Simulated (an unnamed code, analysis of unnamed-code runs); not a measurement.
# Charge state +1 of Sn_Li in LiF (Fm-3m), part 2 of 2

Aim: the structure, spin and electronic states of Sn_Li in LiF (Fm-3m) with charge +1. The model is a cell of 64 host atoms with 1 Li taken out and 1 Sn put in.

unnamed code; plane-wave PAW DFT, r2SCAN; relaxation and single points of a defect supercell at fixed charge in a uniform background.

So far: The starting structure; Relaxing the atoms, r2SCAN.

## Step 3: Single point on the relaxed structure

Level of this step: plane-wave PAW DFT, r2SCAN; single point of a charged defect supercell on the structure relaxed with r2SCAN (unnamed code).

This run also reports how far each state near the gap is spread.

Input file qp1.point/input.yaml:

```yaml
crystal:
  checkpoint: "../qp1.relax_smeared.run"
  host: checkpoint
total_charge: 1
basis:
  ecutwfc: 500
  xc_grid: 2
hamiltonian:
  xc: r2scan
kpoints:
  mp_grid: { grid: [1, 1, 1] }
scf:
  occupations: { method: fermi_dirac, width: 0.01 }
  max_iter: 60
output:
  forces: true
  eigenvalues: true
  charged_corrections:
    epsilon: 2.09
    static_epsilon: 9.0
    defect_position: [0.5, 0.5, 0.5]
  eigenstates: { localisation: true }
  populations: true
  band_densities: [{ bands: [v1, v1] }, { bands: [c1, c1] }]
  write_density: true
  write_potential: true
  volumetric_format: npy
checkpoint:
  read: "../qp1.relax_smeared.run"
  write: "../qp1.point.run"
  compress: false
  write_wavefunctions: false
  write_every: 100000
```

On the command line:

```bash
dft run input.yaml --threads 4 --pin off --max-ram 14131MiB --backend cpu --events-out ev --progress --plain --runs-dir out
```

Numbers of over 12 decimals in the logs are rounded to 6 here.

The log of the run:

```text
[...]
crystal.checkpoint: the structure is that of <dir>, a `relax` run, at its step 8: its result, under r2scan at a charge of 1 e; 64 atoms read, 0 with a starting moment; crystal.structure_sha256 for this input is
[...]
Crystal: 64 atoms, lattice volume = 508.030 Å³
Basis set: ecut = 500 eV, 12965 PW (Γ), exchange–correlation on 120×120×120 points (8 copies of the dense FFT grid, shifted against one another)
Bands: 229, of which v1, the nominal top of the filled ones, is band 165 counted from 1 (164 counted from 0)
Symmetry: 1 space group operations
[...]
k-points: 1
[...]
Stability of the state it starts from, as read at its close in the unpolarized treatment: not read negative (Ritz values of 1 − χ₀K, real part plus size of imaginary part, from 1.0 to 2.5, by its mixing steps under no symmetry)
[...]
SCF iter   1: F=—  HF=-38419.246944 eV  |F-HF|=—  |Δ(HF+E_count)|=         —  Δρ=7.08e-7  dr2=1.94e-9  dr2_τ=2.70e-10  ethr=1.86e-12  ⟨swp⟩=4.0  Hψ=550  notcnv=0
[...]
SCF iter   2: F=-38419.246944 eV  HF=-38419.246944 eV  |F-HF|=3.64e-10  |Δ(HF+E_count)|=  8.44e-10  Δρ=4.21e-7  dr2=7.34e-10  dr2_τ=7.04e-11  ethr=1.00e-12  ⟨swp⟩=7.0  Hψ=831  notcnv=0
SCF 1 converged in 2 iterations: F = -38419.246944 eV  dr2 = 7.34e-10
[...]
SCF converged after 2 iterations
Free energy (F): -38419.246944 eV
[...]
Internal energy: -38419.246944 eV  (E = F + TS)
E sigma→0 (E₀):  -38419.246944 eV
Fermi energy:    7.461495 eV
[...]
--- Forces (eV/Å), atoms counted from 1 ---
  atom   1  Li     0.00012036    -0.00034095    -0.00020189
  atom   2  Li     0.00025983     0.00037127     0.00055802
  [... 28 atoms left out ...]
  atom  31  F     -0.00061912     0.00012142     0.00042745
  [... 2 atoms left out ...]
  atom  34  Li     0.00075660     0.00016196     0.00024443
  [... 9 atoms left out ...]
  atom  44  Li    -0.00042006     0.00074779    -0.00080285
  [... 1 atom left out ...]
  atom  46  F     -0.00041238    -0.00039546     0.00010195
  [... 4 atoms left out ...]
  atom  51  Li    -0.00033326    -0.00099928     0.00049381
  [... 1 atom left out ...]
  atom  53  F     -0.00042706    -0.00009867     0.00008287
  [... 3 atoms left out ...]
  atom  57  Sn    -0.00176024    -0.00019404    -0.00009813
  [... 3 atoms left out ...]
  atom  61  F      0.00015400     0.00030447    -0.00060624
  atom  62  F      0.00006572    -0.00034364     0.00056983
  atom  63  F     -0.00180326     0.00006101     0.00046866
  [... 1 atom left out ...]
  max |Σ_I F_I| component: 1.02e-2 eV/Å
--- Charged-cell corrections in eV (Makov–Payne, q = +1.000 e, ε = 2.090 of the electrons, 9.000 with the ions) ---
[...]
E_corr1          = +1.224947  (monopole, q²α_M/2εL)
  F Makov-Payne    = n/a  (the rows are of the electrons' constant alone; dft place-levels tells what screens the charge)
[...]
--- Band table (eV) ---
[...]
--- Löwdin populations: 64 sites ---
  site symbol       q [e]
     0     Li      2.2049
     1     Li      2.2030
  [... 28 atoms left out ...]
    30      F      7.6597
  [... 2 atoms left out ...]
    33     Li      2.2062
  [... 9 atoms left out ...]
    43     Li      2.2062
  [... 1 atom left out ...]
    45      F      7.6432
  [... 4 atoms left out ...]
    50     Li      2.2062
  [... 1 atom left out ...]
    52      F      7.6431
  [... 3 atoms left out ...]
    56     Sn     12.8551
  [... 3 atoms left out ...]
    60      F      7.6604
    61      F      7.6603
    62      F      7.6432
  [... 1 atom left out ...]
  spilling = 0.005071 (of n_electrons = 330.000000)
--- Band densities, each state counted as filled ---
  window                                       electrons  max residual (eV)  cut levels
  bands: [v1, v1]                               2.000000            6.8e-10           0
  bands: [c1, c1]                               2.000000             8.9e-6           0
```

Run time: 4 s. Hardware: 4 threads of Arm Neoverse V2, shared host; peak memory 0.84 GiB.

States next to the filling edge at the first k-point, on the run's own zero (eigenstates.tsv). The participation number counts the atoms that a state is spread over, of 64; bands count from 0.

| spin | band | energy (eV) | occupation | participation | largest share on | share |
| --- | --- | --- | --- | --- | --- | --- |
| both | 159 | 1.067 | 2.00 | 8.8 | F6 | 0.20 |
| both | 160 | 1.068 | 2.00 | 10.4 | F14 | 0.14 |
| both | 161 | 1.229 | 2.00 | 28.7 | F8 | 0.05 |
| both | 162 | 1.266 | 2.00 | 25.6 | F47 | 0.07 |
| both | 163 | 1.267 | 2.00 | 25.3 | F37 | 0.08 |
| both | 164 | 4.867 | 2.00 | 5.1 | Sn57 | 0.38 |
| both | 165 | 10.056 | 0.00 | 6.6 | Sn57 | 0.34 |
| both | 166 | 10.201 | 0.00 | 6.8 | Sn57 | 0.34 |
| both | 167 | 10.213 | 0.00 | 6.8 | Sn57 | 0.34 |
| both | 168 | 12.055 | 0.00 | 59.5 | Li26 | 0.02 |
| both | 169 | 13.136 | 0.00 | 44.1 | F32 | 0.05 |

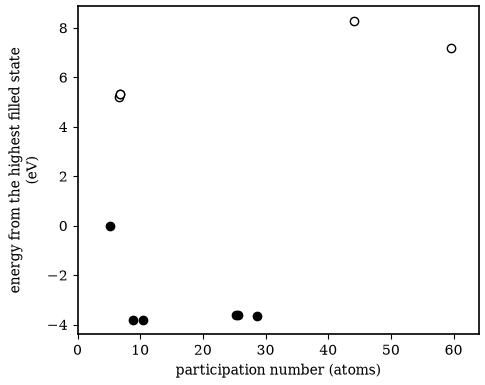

States next to the filling edge at the first k-point: energy against spread. Filled marks are occupied, open marks empty.

Under r2SCAN at the zone centre alone, the highest filled state is spread over 5 of 64 atoms, and the lowest empty one, 5.19 eV above it, is spread over 7 of 64 atoms.

Valence electrons by atom (Löwdin), nearest atoms first, with the excess over far atoms of the same element, which can also hold differences between inequivalent host sites (the log counts sites from 0):

| atom | distance from the centre (Å) | electrons | excess |
| --- | --- | --- | --- |
| Sn57 | 0.20 | 12.855 | - |
| F46 | 2.08 | 7.643 | -0.097 |
| F53 | 2.08 | 7.643 | -0.097 |
| F63 | 2.10 | 7.643 | -0.097 |
| F31 | 2.33 | 7.660 | -0.080 |
| F61 | 2.34 | 7.660 | -0.080 |
| F62 | 2.35 | 7.660 | -0.080 |
| Li34 | 2.94 | 2.206 | 0.003 |

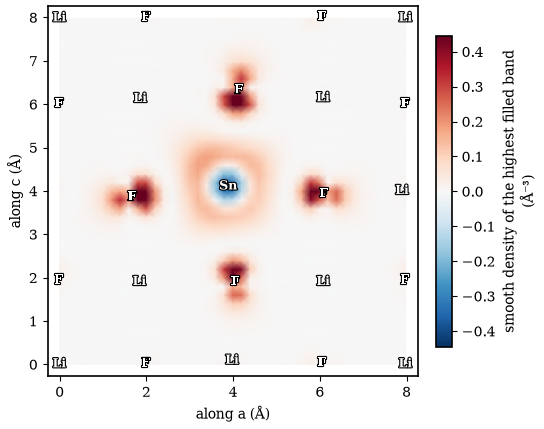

Smooth density of the highest filled band in the ac plane at fractional y = 0.500, through the centre, with atoms of Li and F and Sn within 0.45 Å of it.

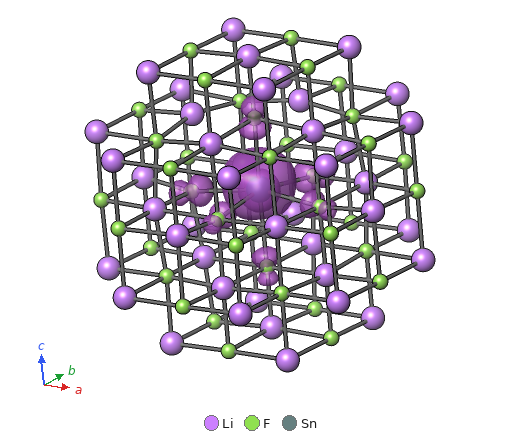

Surfaces of smooth density of the highest filled band = ±0.1 Å⁻³, which hold about 50 % of the integral of its size. The two colours are the two signs. Atoms within 5.5 Å of the centre are drawn.

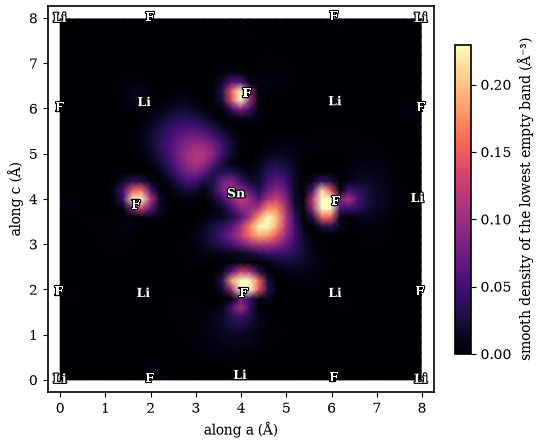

Smooth density of the lowest empty band in the ac plane at fractional y = 0.500, through the centre, with atoms of Li and F and Sn within 0.45 Å of it.

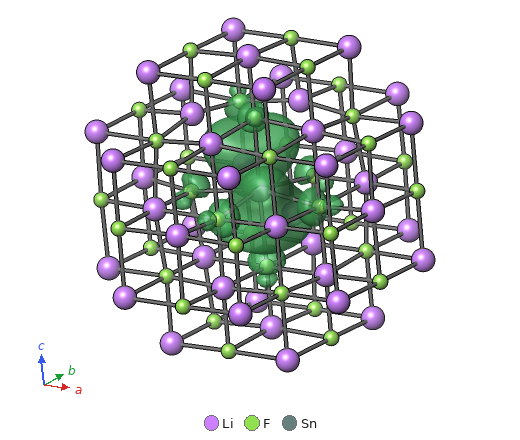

Surface of smooth density of the lowest empty band = 0.028 Å⁻³, which holds about 70 % of the integral of its size. Atoms within 5.5 Å of the centre are drawn.

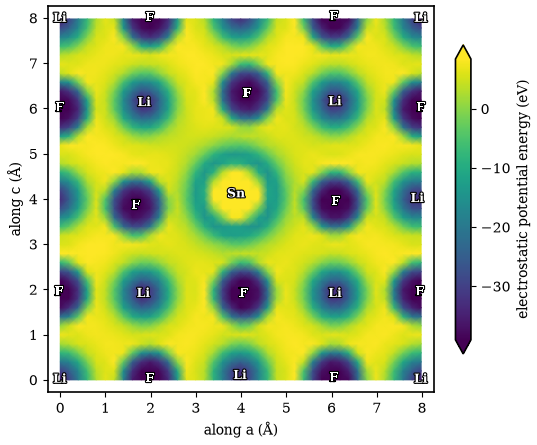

Electrostatic potential energy in the ac plane at fractional y = 0.500, through the centre, with atoms of Li and F and Sn within 0.45 Å of it. With pseudopotentials it is smooth inside the atoms' cores, unlike the true potential.

## Step 4: One more run at this charge

The first relaxation is repeated from another random start, with a change in its input.

Input file qp1.try0/input.yaml:

```yaml
crystal:
  lattice:
    - [3.98963446, 0.0, 0.0]
    - [0.0, 3.98963446, 0.0]
    - [0.0, 0.0, 3.98963446]
  atoms:
    - { symbol: Li, position: [0.0, 0.0, 0.0] }
    - { symbol: Li, position: [0.0, 0.5, 0.5] }
    - { symbol: Li, position: [0.5, 0.0, 0.5] }
    - { symbol: Li, position: [0.5, 0.5, 0.0] }
    - { symbol: F, position: [0.0, 0.0, 0.5] }
    - { symbol: F, position: [0.0, 0.5, 0.0] }
    - { symbol: F, position: [0.5, 0.0, 0.0] }
    - { symbol: F, position: [0.5, 0.5, 0.5] }
  supercell: [2, 2, 2]
  defects: [{ substitution: { at: 56, symbol: Sn } }]
total_charge: 1
basis:
  ecutwfc: 500
  xc_grid: 2
hamiltonian:
  xc: r2scan
kpoints:
  mp_grid: { grid: [1, 1, 1] }
scf:
  occupations: { method: cold, width: 0.1 }
  max_iter: 60
output:
  forces: true
  charged_corrections:
    epsilon: 2.09
    static_epsilon: 9.0
    defect_position: [0.5, 0.5, 0.5]
relax:
  f_tol: 0.01
  max_steps: 40
  random_displacement: { amplitude: 0.05, seed: 4818 }
```

The log of the run:

```text
[...]
Crystal: 64 atoms, lattice volume = 508.030 Å³
Basis set: ecut = 500 eV, 12965 PW (Γ), exchange–correlation on 120×120×120 points (8 copies of the dense FFT grid, shifted against one another)
Bands: 229, of which v1, the nominal top of the filled ones, is band 165 counted from 1 (164 counted from 0)
Symmetry: 1 space group operations
k-points: 1
[...]
SCF iter   1: F=—  HF=-38412.775871 eV  |F-HF|=—  |Δ(HF+E_count)|=         —  Δρ=1.61e-2  dr2=1.05e0  dr2_τ=1.37e0  ethr=1.77e-3  ⟨swp⟩=5.0  Hψ=905  notcnv=0  defer=42
[...]
SCF iter   3: F=—  HF=-38413.943973 eV  |F-HF|=—  |Δ(HF+E_count)|=   1.13e-2  S|Δr|=    0.00e0  Δρ=2.34e-3  dr2=1.52e-2  dr2_τ=1.75e-3  ethr=2.31e-5  ⟨swp⟩=2.0  Hψ=274  notcnv=0  defer=22
automatic band count: iteration 3 solves 191 bands in place of 229: the levels show a gap, and the empty bands left out lie too high to hold charge; the band table lists the bands solved (type scf.n_extra_bands for more)
SCF iter   4: F=—  HF=-38413.943879 eV  |F-HF|=—  |Δ(HF+E_count)|=   9.47e-5  S|Δr|=    0.00e0  Δρ=3.75e-4  dr2=3.85e-4  dr2_τ=7.70e-5  ethr=4.59e-6  ⟨swp⟩=2.0  Hψ=266  notcnv=0  defer=22
[...]
SCF iter   7: F=-38413.943723 eV  HF=-38413.943723 eV  |F-HF|=4.60e-8  |Δ(HF+E_count)|=   3.95e-7  S|Δr|=    0.00e0  Δρ=8.11e-6  dr2=2.58e-7  dr2_τ=3.07e-8  ethr=7.58e-10  ⟨swp⟩=4.0  Hψ=590  notcnv=0
SCF 1 converged in 7 iterations: F = -38413.943723 eV  dr2 = 2.58e-7
[...]
atom  42  Li    -0.00024927    -0.00003272    -0.00012824
  [... 3 atoms left out ...]
  atom  46  F     -0.00042789     0.00030361     0.00014439
  [... 6 atoms left out ...]
  atom  53  F      0.00004157    -0.00044790     0.00017679
  [... 3 atoms left out ...]
  atom  57  Sn     0.00022975    -0.00043065    -0.00095942
  [... 3 atoms left out ...]
  atom  61  F     -0.00018048    -0.00042367     0.00048666
  atom  62  F     -0.00036558     0.00086213     0.00041208
  atom  63  F     -0.00055905     0.00003721     0.00018635
  [... 1 atom left out ...]
  max |Σ_I F_I| component: 8.81e-3 eV/Å
--- Charged-cell corrections in eV (Makov–Payne, q = +1.000 e, ε = 9.000) ---
[...]
E_corr1          = +0.284460  (monopole, q²α_M/2εL)
[...]
--- Band table (eV) ---
[...]
--- Relaxed structure (14 steps of the walk, 14 accepted, 0 SCFs on fresh bases) ---
  F+E_penalty+E_count = -38419.24698896 eV   max|allowed force component| = 1.032e-3 eV/Å
  atoms:
    - { symbol: Li, position: [0.001762, -0.000610, -0.001378] }
    - { symbol: Li, position: [-0.000683, 0.247388, 0.246643] }
[...]
- { symbol: Li, position: [0.230324, 0.239775, 0.495822] }
[...]
- { symbol: F, position: [0.208545, 0.483674, 0.482770] }
[...]
- { symbol: Li, position: [0.502961, 0.239644, 0.238938] }
[...]
- { symbol: Li, position: [0.504555, 0.239768, 0.770141] }
    [... 3 atoms left out ...]
    - { symbol: F, position: [0.507327, 0.239149, 0.493008] }
    [... 6 atoms left out ...]
    - { symbol: F, position: [0.507269, 0.493832, 0.238546] }
    [... 3 atoms left out ...]
    - { symbol: Sn, position: [0.486099, 0.515045, 0.514439] }
    [... 3 atoms left out ...]
    - { symbol: F, position: [0.517538, 0.483626, 0.792046] }
    - { symbol: F, position: [0.517479, 0.792615, 0.482790] }
    - { symbol: F, position: [0.761981, 0.493787, 0.493020] }
    [... 1 atom left out ...]
[key lines of the parts left out:]
SCF converged after 2 iterations
Free energy (F): -38419.246989 eV
Fermi energy:    7.531477 eV
```

Wall time 70 s (4 threads); peak memory 0.87 GiB.

What was changed: wide smearing. The energy stays within 0.1 meV, so this change doesn't matter here.

From the caveats of place-levels on the r2SCAN run of this state at the zone centre alone, each cut to its opening words:

- charge +1: its only k-point is the zone centre, where a defect's energies can be off by tenths of an eV or more
- charge +1: its alignment with the host at atomic sites is doubtful: the mean over the far sites moves by -0.0576 eV from their farther parts to their nearer, more than [...]
- charge +1: the far atoms show a dipole or second moment of the defect's charge, for which the correction takes or leaves out 0.063 eV: further moments aren't read, and [...]

## Step 5: What came out

```
charge                                                                 : +1
total moment                                                           : none, the run has no spin polarisation
energy gained in the first finished relaxation of this state as set up : 5.26 eV, from the randomly displaced start
largest displacement from the ideal sites                              : 0.39 Å
neighbours of Sn57                                                     : F 2.21, F 2.21, F 2.21, F 2.24, F 2.24, F 2.24 Å
correction by place-levels, image charge and alignment (r2SCAN)        : 0.93 eV
move of Sn57 off its site                                              : 0.20 Å
highest filled state at the first k-point                              : spread over 5 of 64 atoms
lowest empty state at the first k-point                                : 5.19 eV above it, spread over 7 of 64 atoms
```

At charge +1 the cell relaxes by 5.26 eV from its start (a figure that depends in part on that start) in its first finished relaxation; after the last one (r2SCAN) atoms stand up to 0.39 Å from the ideal sites; at the first k-point the highest filled state is spread over 5 of 64 atoms and the lowest empty one lies 5.19 eV above it. place-levels (r2SCAN) holds charge +1 at 0 μB, and puts (+2/+1) at 3.39 eV above the valence top, with a gap of 10.33 eV. The energy fell by 5.262 eV from the randomly displaced start; against the sites as typed, F61 ends farthest off, by 0.39 Å, once the mean shift is taken out. Against a neutral run at the same places, place-levels reads the difference in charge as narrow (1.06 Å where it is widest against the cell, wide from 1.38 Å); the carrier so read can be that of either run. What this leaves open: sampling at the zone centre alone can move energies of charged and open-shell states by tenths of an eV or more in cells of this size; the images are only 8.0 Å apart; r2SCAN makes the gap too small and tends to spread out bound carriers; spin–orbit coupling, which can matter with heavy atoms, is left out.

[Logs are printed without paths, hosts, clocks, repeated set-up lines and the standing remarks that a program may print on its own settings, such as how far it seeks lower states.]

[Hosts, paths, dates, database ids (printed as entryN), source tags and the programs' standing remarks are cut or masked in the printed files.]

[A defect's name tells the site on which it was built; relaxed atoms can leave that site.]

[For some hosts the program warned that the k-mesh of the response run may be too coarse for force constants and the static dielectric constant; such warnings are not shown here.]
